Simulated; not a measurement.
Two G0W0 runs on Cs2LiScF6 (Fm-3m).

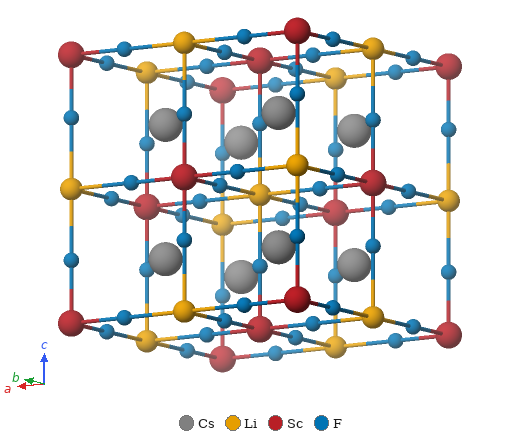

The structure (caesium grey, lithium orange, scandium red, fluorine blue). Some periodic images of atoms are drawn too.

Symmetry: Fm-3m, No. 225, cubic system. Conventional cell: a = 8.791 Å, b = 8.791 Å, c = 8.791 Å, α = 90.00°, β = 90.00°, γ = 90.00°. Nearest to Cs lie 12 F at 3.11 Å. Li has 6 F at 2.33 Å nearest. Nearest to Sc lie 6 F at 2.06 Å. F has 1 Sc at 2.06 Å and 1 Li at 2.33 Å and 4 Cs at 3.11 Å nearest. Farther neighbours and most contacts between anions are not listed.

```yaml
crystal:
  lattice:
    - [0.00000, 4.39574, 4.39574]
    - [4.39574, 0.00000, 4.39574]
    - [4.39574, 4.39574, 0.00000]
  atoms:
    - { symbol: Cs, position: [0.75000, 0.75000, 0.75000] }
    - { symbol: Cs, position: [0.25000, 0.25000, 0.25000] }
    - { symbol: Li, position: [0.50000, 0.50000, 0.50000] }
    - { symbol: Sc, position: [0.00000, 0.00000, 0.00000] }
    - { symbol: F, position: [0.76533, 0.23467, 0.23467] }
    - { symbol: F, position: [0.23467, 0.23467, 0.76533] }
    - { symbol: F, position: [0.23467, 0.76533, 0.76533] }
    - { symbol: F, position: [0.23467, 0.76533, 0.23467] }
    - { symbol: F, position: [0.76533, 0.23467, 0.76533] }
    - { symbol: F, position: [0.76533, 0.76533, 0.23467] }
```

The cell and positions are those that the Materials Project relaxed with its own functionals (PBE, PBE+U or r2SCAN), kept fixed. Spin-orbit coupling is left out unless a run names it.

The first (start PBE with 10 % screened exact exchange, 2×2×2 mesh, 708 empty bands, screening to 150 eV, PAW set soft_1 files; 1 × NVIDIA H100 80GB HBM3 (shared by 6 runs) with 2 threads of AMD EPYC 7R13 (Zen 3), shared host) gave, on its mesh: starting gap 7.62 eV, G0W0 gap 11.57 eV, RPA ε∞ (mean) 2.21, 37 s.

Q: The second changes start from PBE with 10 % screened exact exchange to PBE+U(Sc-d,8). What does it give?

It gave: starting gap 7.45 eV, G0W0 gap 10.73 eV, RPA ε∞ (mean) 2.26, 17 s. The G0W0 gap moves by −0.84 eV, −0.17 eV from the start and −0.67 eV from the correction. Σc changes by +0.67 eV at the valence top and +2.12 eV at the conduction bottom, and Σx − Vxc between them by −2.12 eV.

Limits: not at the basis limit; no spin-orbit coupling; coarse k mesh.

[Paths, hosts, dates, memory and timing lines, banners, echoed tables and standing remarks are left out of the program output.]

[Logs are printed without paths, hosts, clocks, repeated set-up lines and the standing remarks that a program may print on its own settings, such as how far it seeks lower states.]

[Runs of the session that timed out or met a known fault of the program may be left out.]

[Cells called generated may have been cut or substituted from an entry of the Crystallography Open Database or the Materials Project.]

[Hosts, paths, dates, database ids (printed as entryN), source tags and the programs' standing remarks are cut or masked in the printed files.]
